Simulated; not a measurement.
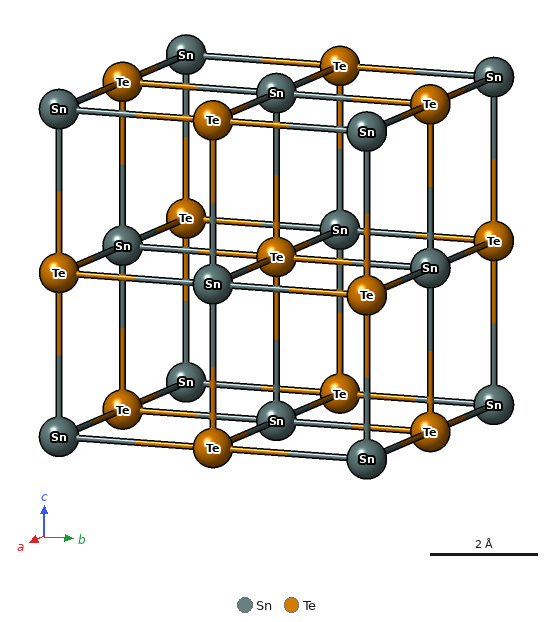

**Figure 1.** The structure (ball-and-stick view of the cell 4 times as large as that of the calculation, set on its symmetry axes, seen slightly off an axis). Near neighbours in the crystal (not all of them lie inside the picture): Sn has 6 Te at 3.12 Å; Te has 6 Sn at 3.12 Å.

## Run report: SnTe, phonon calculation

The run: phonon calculation of SnTe (Fm-3m, 2 atoms in the cell). Method and program: DFT LDA, scalar-relativistic, plane waves, PAW, no spin polarisation.

The structure derives from an entry of the Crystallography Open Database.

Input file:
```yaml
crystal:
  lattice:
    - [0.0, 3.1185587808, 3.1185587808]
    - [3.1185587808, 0.0, 3.1185587808]
    - [3.1185587808, 3.1185587808, 0.0]
  atoms:
    - { symbol: Sn, position: [0.0, 0.0, 0.0] }
    - { symbol: Te, position: [0.5, 0.5, 0.5] }
basis:
  ecutwfc: 420
kpoints:
  mp_grid: { grid: [10, 10, 10] }
hamiltonian:
  xc: lda
  pseudopotentials: { kind: paw }
scf:
  occupations: { method: gaussian, width: 0.03 }
output:
  eigenvalues: true
phonons:
  method: fd
  supercell: [1, 1, 1]
  amplitude: 0.02
  eigenvectors: true
  dielectric: false
```

Run as:
```bash
dft run input.yaml --threads 1 --pin off --max-ram 2048MiB --backend cpu --events-out ev --progress --plain --runs-dir out
```

Output:
```
Engine: dft, aarch64-unknown-linux-gnu
Pseudopotentials: kind: paw
Pseudopotential: Sn, paw, valence charge 14, recommended cutoff 420 eV (normal), Sn.paw
Pseudopotential: Te, paw, valence charge 16, recommended cutoff 420 eV (normal), Te.paw
Functional definition: SPW92
  exchange = slater_x
  correlation = pw_c
Crystal: 2 atoms, lattice volume = 60.659 Å³
Basis set: ecut = 420 eV, 1243 PW (Γ)
Bands: 19, of which v1, the nominal top of the filled ones, is band 15 counted from 1 (14 counted from 0)
Symmetry: 48 space group operations
k-points: 47 of 1000
Non-local potential: Sn, projectors of the file, l = 0: 2, l = 1: 2, l = 2: 2, l = 3: 2
Non-local potential: Te, projectors of the file, l = 0: 2, l = 1: 2, l = 2: 2, l = 3: 2
PAW form: soft (Blöchl's): semilocal exchange-correlation on the pseudo side does not see the compensation charge
PAW frozen core: Sn, regenerated for the run's functional, and the local potential with it (the file was generated under x = pbe(κ = 0.804, μ = 0.2195149727645171), c = pbe(β = 0.06672455060314922))
PAW frozen core: Te, regenerated for the run's functional, and the local potential with it (the file was generated under x = pbe(κ = 0.804, μ = 0.2195149727645171), c = pbe(β = 0.06672455060314922))
PAW one-centre angular grid: Sn, 590 points (default); XC on 64 Gauss nodes
PAW one-centre angular grid: Te, 590 points (default); XC on 64 Gauss nodes
Initial density: superposition of atomic densities (neutral atoms: chi_scale 0, normalization atom), corrected by the library's trained network
Initial wavefunctions: pseudopotential atomic-orbital guess
Functional: x = slater, c = lda
SCF iter   1: F=—  HF=-12707.282369 eV  |F-HF|=—  |Δ(HF+E_count)|=         —  Δρ=5.54e-3  dr2=7.63e-3  ethr=1.77e-3  ⟨swp⟩=6.4  Hψ=4783  notcnv=0
preconditioner: auto → none  [insulator: Δε(μ)=0.195 eV  Ē_g=8.805 eV  σ=0.030 eV  W_gap=1.00  n_scr=14 (ndim 8)  ℏωp=15.1 eV  f_vac=0.007  D(μ)=0.00/eV (n_scr^D=0)  ε∞_Penn≈3.9]
SCF iter   2: F=—  HF=-12707.277210 eV  |F-HF|=—  |Δ(HF+E_count)|=   5.16e-3  Δρ=2.09e-3  dr2=1.11e-3  ethr=2.54e-5  ⟨swp⟩=2.0  Hψ=1919  notcnv=0
SCF iter   3: F=—  HF=-12707.276846 eV  |F-HF|=—  |Δ(HF+E_count)|=   3.64e-4  Δρ=2.46e-4  dr2=2.44e-5  ethr=3.69e-6  ⟨swp⟩=2.9  Hψ=1623  notcnv=0
SCF iter   4: F=—  HF=-12707.276841 eV  |F-HF|=—  |Δ(HF+E_count)|=   5.18e-6  Δρ=5.27e-5  dr2=1.84e-6  ethr=8.15e-8  ⟨swp⟩=2.0  Hψ=1598  notcnv=0
SCF iter   5: F=—  HF=-12707.276841 eV  |F-HF|=—  |Δ(HF+E_count)|=   6.83e-7  Δρ=1.09e-5  dr2=7.92e-8  ethr=6.14e-9  ⟨swp⟩=2.0  Hψ=1598  notcnv=0
SCF iter   6: F=-12707.276841 eV  HF=-12707.276841 eV  |F-HF|=9.64e-11  |Δ(HF+E_count)|=   4.77e-9  Δρ=1.11e-6  dr2=3.67e-10  ethr=3.33e-12  ⟨swp⟩=5.5  Hψ=4782  notcnv=0
SCF 1 converged in 6 iterations: F = -12707.276841 eV  dr2 = 3.67e-10
  greatest PAW one-centre occupation: 0.999 electrons in one spin orbital (limit 2), on the Te atom at site 1 (counted from 0), in its partial waves of l = 2
WARN: the harmonic batch is taken at displacements of 0.01 Å and a dr2 threshold of 1.0e-9 eV from here on, in place of the typed 0.02 Å and 1.0e-9 eV, a step that its levels, its solves or its constants may not bear out (scf.occupations.method, Limitations)
SCF iter   1: F=—  HF=-12707.282369 eV  |F-HF|=—  |Δ(HF+E_count)|=         —  Δρ=5.54e-3  dr2=7.63e-3  ethr=1.77e-3  ⟨swp⟩=6.4  Hψ=4783  notcnv=0
SCF iter   2: F=—  HF=-12707.277210 eV  |F-HF|=—  |Δ(HF+E_count)|=   5.16e-3  Δρ=2.09e-3  dr2=1.11e-3  ethr=2.54e-5  ⟨swp⟩=2.0  Hψ=1919  notcnv=0
SCF iter   3: F=—  HF=-12707.276846 eV  |F-HF|=—  |Δ(HF+E_count)|=   3.64e-4  Δρ=2.46e-4  dr2=2.44e-5  ethr=3.69e-6  ⟨swp⟩=2.9  Hψ=1623  notcnv=0
SCF iter   4: F=—  HF=-12707.276841 eV  |F-HF|=—  |Δ(HF+E_count)|=   5.18e-6  Δρ=5.27e-5  dr2=1.84e-6  ethr=8.15e-8  ⟨swp⟩=2.0  Hψ=1598  notcnv=0
SCF iter   5: F=—  HF=-12707.276841 eV  |F-HF|=—  |Δ(HF+E_count)|=   6.83e-7  Δρ=1.09e-5  dr2=7.92e-8  ethr=6.14e-9  ⟨swp⟩=2.0  Hψ=1598  notcnv=0
SCF iter   6: F=-12707.276841 eV  HF=-12707.276841 eV  |F-HF|=9.64e-11  |Δ(HF+E_count)|=   4.77e-9  Δρ=1.11e-6  dr2=3.67e-10  ethr=3.33e-12  ⟨swp⟩=5.5  Hψ=4782  notcnv=0
SCF 2 converged in 6 iterations: F = -12707.276841 eV  dr2 = 3.67e-10
Symmetry: 8 space group operations
k-points: 102 of 1000 (time reversal used)
Initial density: handed on by an earlier stage of this run
Initial wavefunctions: pseudopotential atomic-orbital guess (no wavefunctions were taken with the density)
iter 1 solved again at ethr=2.45e-7 eV; its pass at ethr=3.10e-3 eV (dr2=7.36e-5 eV) is discarded
SCF iter   1: F=—  HF=-12707.276844 eV  |F-HF|=—  |Δ(HF+E_count)|=         —  Δρ=2.42e-4  dr2=3.05e-5  ethr=2.45e-7  ⟨swp⟩=3.1  Hψ=15723  notcnv=0
preconditioner: auto → none  [insulator: Δε(μ)=0.197 eV  Ē_g=8.801 eV  σ=0.030 eV  W_gap=1.00  n_scr=14 (ndim 8)  ℏωp=15.1 eV  f_vac=0.005  D(μ)=0.00/eV (n_scr^D=0)  ε∞_Penn≈3.9]
SCF iter   2: F=—  HF=-12707.276838 eV  |F-HF|=—  |Δ(HF+E_count)|=   5.82e-6  Δρ=1.02e-4  dr2=4.18e-6  ethr=1.02e-7  ⟨swp⟩=2.2  Hψ=2761  notcnv=0
SCF iter   3: F=—  HF=-12707.276838 eV  |F-HF|=—  |Δ(HF+E_count)|=   1.99e-7  Δρ=2.47e-5  dr2=2.97e-7  ethr=1.39e-8  ⟨swp⟩=2.4  Hψ=2993  notcnv=0
SCF iter   4: F=—  HF=-12707.276836 eV  |F-HF|=—  |Δ(HF+E_count)|=   1.66e-6  Δρ=5.24e-6  dr2=9.68e-9  ethr=9.89e-10  ⟨swp⟩=2.0  Hψ=2768  notcnv=0
SCF iter   5: F=—  HF=-12707.276836 eV  |F-HF|=—  |Δ(HF+E_count)|=  7.28e-11  Δρ=1.35e-6  dr2=1.38e-9  ethr=3.23e-11  ⟨swp⟩=2.0  Hψ=3467  notcnv=0
SCF iter   6: F=-12707.276836 eV  HF=-12707.276836 eV  |F-HF|=3.64e-12  |Δ(HF+E_count)|=  2.91e-10  Δρ=1.54e-7  dr2=1.37e-11  ethr=1.00e-12  ⟨swp⟩=4.0  Hψ=8324  notcnv=0
SCF 3 converged in 6 iterations: F = -12707.276836 eV  dr2 = 1.37e-11
iter 1 solved again at ethr=3.00e-7 eV; its pass at ethr=3.10e-3 eV (dr2=9.01e-5 eV) is discarded
SCF iter   1: F=—  HF=-12707.276849 eV  |F-HF|=—  |Δ(HF+E_count)|=         —  Δρ=3.12e-4  dr2=4.70e-5  ethr=3.00e-7  ⟨swp⟩=3.1  Hψ=15704  notcnv=0
SCF iter   2: F=—  HF=-12707.276838 eV  |F-HF|=—  |Δ(HF+E_count)|=   1.09e-5  Δρ=1.28e-4  dr2=7.38e-6  ethr=1.57e-7  ⟨swp⟩=2.0  Hψ=3383  notcnv=0
SCF iter   3: F=—  HF=-12707.276835 eV  |F-HF|=—  |Δ(HF+E_count)|=   2.98e-6  Δρ=2.76e-5  dr2=6.33e-7  ethr=2.46e-8  ⟨swp⟩=2.5  Hψ=2602  notcnv=0
SCF iter   4: F=—  HF=-12707.276836 eV  |F-HF|=—  |Δ(HF+E_count)|=   9.13e-7  Δρ=8.93e-6  dr2=1.70e-8  ethr=2.11e-9  ⟨swp⟩=2.2  Hψ=3103  notcnv=0
SCF iter   5: F=—  HF=-12707.276836 eV  |F-HF|=—  |Δ(HF+E_count)|=   2.21e-9  Δρ=1.05e-6  dr2=5.61e-10  ethr=5.68e-11  ⟨swp⟩=2.0  Hψ=2571  notcnv=0
SCF iter   6: F=-12707.276836 eV  HF=-12707.276836 eV  |F-HF|=1.46e-11  |Δ(HF+E_count)|=  1.20e-10  Δρ=2.67e-7  dr2=2.87e-11  ethr=1.00e-12  ⟨swp⟩=5.6  Hψ=7476  notcnv=0
SCF 4 converged in 6 iterations: F = -12707.276836 eV  dr2 = 2.87e-11
the harmonic batch is solved at displacements of 0.005 Å and a dr2 threshold of 2.5e-10 eV too, to whose constants those of 0.01 Å and 1.0e-9 eV are held (scf.occupations.method, Limitations)
SCF iter   1: F=—  HF=-12707.282369 eV  |F-HF|=—  |Δ(HF+E_count)|=         —  Δρ=5.54e-3  dr2=7.63e-3  ethr=1.77e-3  ⟨swp⟩=6.4  Hψ=4783  notcnv=0
SCF iter   2: F=—  HF=-12707.277210 eV  |F-HF|=—  |Δ(HF+E_count)|=   5.16e-3  Δρ=2.09e-3  dr2=1.11e-3  ethr=2.54e-5  ⟨swp⟩=2.0  Hψ=1919  notcnv=0
SCF iter   3: F=—  HF=-12707.276846 eV  |F-HF|=—  |Δ(HF+E_count)|=   3.64e-4  Δρ=2.46e-4  dr2=2.44e-5  ethr=3.69e-6  ⟨swp⟩=2.9  Hψ=1623  notcnv=0
SCF iter   4: F=—  HF=-12707.276841 eV  |F-HF|=—  |Δ(HF+E_count)|=   5.18e-6  Δρ=5.27e-5  dr2=1.84e-6  ethr=8.15e-8  ⟨swp⟩=2.0  Hψ=1598  notcnv=0
SCF iter   5: F=—  HF=-12707.276841 eV  |F-HF|=—  |Δ(HF+E_count)|=   6.83e-7  Δρ=1.09e-5  dr2=7.92e-8  ethr=6.14e-9  ⟨swp⟩=2.0  Hψ=1598  notcnv=0
SCF iter   6: F=—  HF=-12707.276841 eV  |F-HF|=—  |Δ(HF+E_count)|=   4.67e-9  Δρ=1.10e-6  dr2=3.45e-10  ethr=2.64e-10  ⟨swp⟩=2.1  Hψ=1085  notcnv=0
SCF iter   7: F=-12707.276841 eV  HF=-12707.276841 eV  |F-HF|=4.55e-11  |Δ(HF+E_count)|=  1.44e-10  Δρ=2.31e-7  dr2=3.49e-11  ethr=1.00e-12  ⟨swp⟩=5.9  Hψ=3900  notcnv=0
SCF 5 converged in 7 iterations: F = -12707.276841 eV  dr2 = 3.49e-11
iter 1 solved again at ethr=1.70e-7 eV; its pass at ethr=3.10e-3 eV (dr2=5.10e-5 eV) is discarded
SCF iter   1: F=—  HF=-12707.276843 eV  |F-HF|=—  |Δ(HF+E_count)|=         —  Δρ=1.21e-4  dr2=7.62e-6  ethr=1.70e-7  ⟨swp⟩=3.2  Hψ=15777  notcnv=0
preconditioner: auto → none  [insulator: Δε(μ)=0.196 eV  Ē_g=8.801 eV  σ=0.030 eV  W_gap=1.00  n_scr=14 (ndim 8)  ℏωp=15.1 eV  f_vac=0.005  D(μ)=0.00/eV (n_scr^D=0)  ε∞_Penn≈3.9]
SCF iter   2: F=—  HF=-12707.276842 eV  |F-HF|=—  |Δ(HF+E_count)|=   1.41e-6  Δρ=5.08e-5  dr2=1.04e-6  ethr=2.54e-8  ⟨swp⟩=2.2  Hψ=2857  notcnv=0
SCF iter   3: F=—  HF=-12707.276840 eV  |F-HF|=—  |Δ(HF+E_count)|=   1.53e-6  Δρ=1.26e-5  dr2=7.69e-8  ethr=3.46e-9  ⟨swp⟩=2.4  Hψ=3023  notcnv=0
SCF iter   4: F=—  HF=-12707.276840 eV  |F-HF|=—  |Δ(HF+E_count)|=   5.88e-9  Δρ=2.55e-6  dr2=2.21e-9  ethr=2.56e-10  ⟨swp⟩=2.0  Hψ=2733  notcnv=0
SCF iter   5: F=—  HF=-12707.276840 eV  |F-HF|=—  |Δ(HF+E_count)|=  7.28e-11  Δρ=6.66e-7  dr2=3.57e-10  ethr=7.36e-12  ⟨swp⟩=2.0  Hψ=3467  notcnv=0
SCF iter   6: F=-12707.276840 eV  HF=-12707.276840 eV  |F-HF|=7.28e-12  |Δ(HF+E_count)|=  8.73e-11  Δρ=7.59e-8  dr2=3.42e-12  ethr=1.00e-12  ⟨swp⟩=5.2  Hψ=6846  notcnv=0
SCF 6 converged in 6 iterations: F = -12707.276840 eV  dr2 = 3.42e-12
iter 1 solved again at ethr=1.84e-7 eV; its pass at ethr=3.10e-3 eV (dr2=5.51e-5 eV) is discarded
SCF iter   1: F=—  HF=-12707.276845 eV  |F-HF|=—  |Δ(HF+E_count)|=         —  Δρ=1.56e-4  dr2=1.17e-5  ethr=1.84e-7  ⟨swp⟩=3.2  Hψ=15769  notcnv=0
SCF iter   2: F=—  HF=-12707.276842 eV  |F-HF|=—  |Δ(HF+E_count)|=   2.50e-6  Δρ=6.41e-5  dr2=1.84e-6  ethr=3.91e-8  ⟨swp⟩=2.0  Hψ=3389  notcnv=0
SCF iter   3: F=—  HF=-12707.276840 eV  |F-HF|=—  |Δ(HF+E_count)|=   1.99e-6  Δρ=1.38e-5  dr2=1.58e-7  ethr=6.14e-9  ⟨swp⟩=2.5  Hψ=2598  notcnv=0
SCF iter   4: F=—  HF=-12707.276840 eV  |F-HF|=—  |Δ(HF+E_count)|=   4.83e-8  Δρ=4.46e-6  dr2=4.25e-9  ethr=5.28e-10  ⟨swp⟩=2.1  Hψ=3105  notcnv=0
SCF iter   5: F=—  HF=-12707.276840 eV  |F-HF|=—  |Δ(HF+E_count)|=  5.46e-10  Δρ=5.26e-7  dr2=1.43e-10  ethr=1.42e-11  ⟨swp⟩=2.0  Hψ=2652  notcnv=0
SCF iter   6: F=-12707.276840 eV  HF=-12707.276840 eV  |F-HF|=3.64e-12  |Δ(HF+E_count)|=  4.00e-11  Δρ=1.35e-7  dr2=7.21e-12  ethr=1.00e-12  ⟨swp⟩=5.1  Hψ=6837  notcnv=0
SCF 7 converged in 6 iterations: F = -12707.276840 eV  dr2 = 7.21e-12
the harmonic batch is taken at displacements of 0.005 Å and a dr2 threshold of 2.5e-10 eV from here on, in place of 0.01 Å and 1.0e-9 eV, a step that its levels, its solves or its constants may not bear out (scf.occupations.method, Limitations); of what is allowed (1 % of a squared frequency or a pattern's product, and what the solves leave) the two part by 0.92
SCF converged after 7 iterations
Free energy (F): -12707.276841 eV
Harris-Foulkes:  -12707.276841 eV  (|F-HF|=4.55e-11)
Internal energy: -12707.276841 eV  (E = F + TS)
E sigma→0 (E₀):  -12707.276841 eV
Fermi energy:    9.846967 eV
--- Per-component energies (eV) ---
  E_band       = -349.149062
  E_kinetic    = 369.284195
  E_local      = -2117.701851  (includes V_loc(G=0)·N_el)
  E_nonlocal   = -333.089584
  E_hartree    = 1335.011862
  E_xc         = -504.189356
  E_vxc        = -204.868041  (∫ρ·V_xc dr)
  E_paw        = -8501.912843  (= ΣΔE_a)
  E_vpaw       = -732.796866  (= ΣTr[D̂ρ^β])
  E_aug_tail   = -0.000212  (compensation charges beyond the density's cutoff)
  E_ewald      = -2955.782613
  E_core_change = 1.103559  (= ΣΔE_core)
  E_smearing   = -0.000000  (= −TS)
  E_closure    = 0.000000  (closes the sum)
  Σ components = -12707.276841   (vs F -12707.276841, Δ=0.00e0)
--- Forces (eV/Å), atoms counted from 1 ---
  atom   1  Sn    -0.00000000     0.00000000    -0.00000000
  atom   2  Te     0.00000000    -0.00000000     0.00000000
  max |Σ_I F_I| component: 2.83e-29 eV/Å
--- Band table (eV; the first three rows and the last of 47) ---
  k-point 0: bands = ["-27.2105", "-27.2105", "-27.2042", "-27.2042", "-27.2042", "-11.9714", "-11.9714", "-11.9613", "-11.9613", "-11.9613", "-3.2537", "5.0970", "7.6224", "7.6224", "7.6224", "13.1779", "13.1779", "13.1779", "14.6045"]
  k-point 1: bands = ["-27.2104", "-27.2104", "-27.2041", "-27.2041", "-27.2041", "-11.9719", "-11.9719", "-11.9612", "-11.9607", "-11.9607", "-3.1656", "4.5816", "7.6376", "7.6376", "7.9931", "12.7020", "12.7020", "12.7203", "14.5096"]
  k-point 2: bands = ["-27.2103", "-27.2103", "-27.2040", "-27.2039", "-27.2039", "-11.9736", "-11.9736", "-11.9608", "-11.9589", "-11.9589", "-2.9104", "3.5547", "7.6907", "7.6907", "8.5982", "11.8092", "11.8092", "11.8630", "14.6531"]
  k-point 46: bands = ["-27.2106", "-27.2098", "-27.2039", "-27.2033", "-27.2027", "-11.9878", "-11.9716", "-11.9602", "-11.9549", "-11.9488", "-1.4933", "2.3362", "4.5601", "5.1183", "8.4628", "11.2419", "13.7091", "15.1379", "15.5216"]
--- Phonons: 2 displaced members + reference (amplitude 0.005 Å, Σ member SCF iterations 12) ---
  symmetry images taken by strict's conditions (phonons.symmetry_images: auto; settled by no image being taken that strict refuses); asymmetry of the core-correction force 1.0e-14 eV/Å at the most on a site, 1.3e-14 eV/Å summed over every site of the supercell
  ASR residual: 1.392e-4 → 0.000e0 eV/Å²; symmetrization residual: 4.388e-7 eV/Å²
  largest component of a force at the reference: 2.9e-29 eV/Å
  ASR residual per site (eV/Å²): 8.89e-5 1.39e-4
  Γ frequencies (cm⁻¹): 0.00 0.00 0.00 21.76 21.76 21.76
  density of states and harmonic sums: on the 17×17×17 q-mesh, interpolated from the force constants of a 1×1×1 supercell (no non-analytic term)
  largest difference from the sums on the solved wave vectors: F 1.11e0 eV, S 1.36e-3 and C_V 2.58e-4 eV/K
  zero-point energy: 0.005576 eV/cell   skipped modes (ω ≤ 0): 3   left out of the sums: 1.02e-4 of the cell's modes: C_V's classical limit lies that fraction below 3 k_B per atom; for a crystal, a wire or a layer, F and S can be off by more, and a phonons.interpolated_qmesh denser along its periods is the remedy for the sampling
```

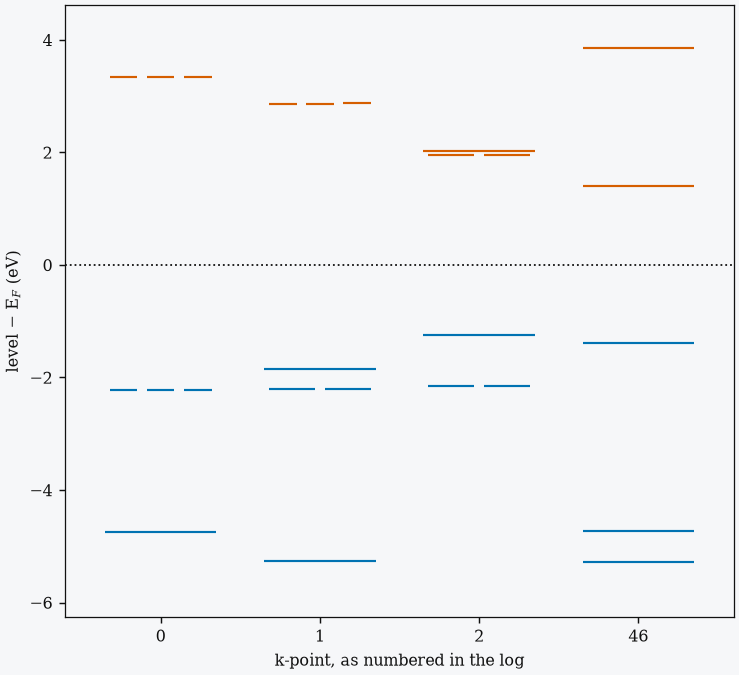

**Figure 2.** Kohn–Sham levels near the Fermi level (dotted) at the few k-points that the log prints; levels within 0.02 eV of each other stand side by side. Among these points the highest filled and lowest empty levels are 2.64 eV apart; the gap on the full mesh, 0.20 eV, has an edge at a point that isn't printed.

Results in brief:

```tsv
quantity	value
outcome	converged
space group (tolerance 0.01 Å)	Fm-3m (225)
electrons treated	30
free energy	−12707.2768 eV
Fermi energy	9.847 eV
gap on the k-point mesh	0.20 eV
largest force (length of the vector)	under 0.001 eV/Å
hardware	1 thread of Arm Neoverse N1, 98 GiB of memory available, shared host
wall time	93 s
peak memory	0.41 GiB
```
